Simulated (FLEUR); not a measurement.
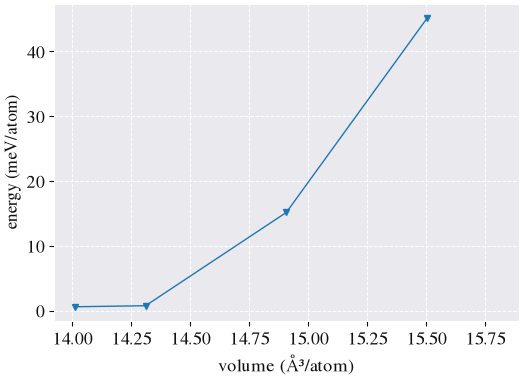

The figure shows the energy against volume for YbNi₂, space group Fd-3m (No. 227).

Cell as given: a = 5.020 Å, b = 5.020 Å, c = 5.020 Å, α = 60.00°, β = 60.00°, γ = 60.00°; 6 atoms.

Computed with FLEUR MaX-R8.1 (patched build s14): all-electron LAPW DFT, collinear spins; energies at scaled volumes of the given cell, shape and fractions fixed, counted from the fit's minimum, third-order Birch-Murnaghan fit. Level: Wigner, collinear spin.

| setting | value |
| --- | --- |
| k mesh | 7×7×7 |
| occupations | Fermi–Dirac |
| smearing width | 0.05 eV |
| potentials | all electron |
| program settings | basis FLAPW, kmax 4.04 1/bohr |

The point at volume 15.80 Å³/atom is left out of the plot. What does the calculation give there?

```
volume (Å³/atom)  energy (meV/atom)
           15.80              64.74
```
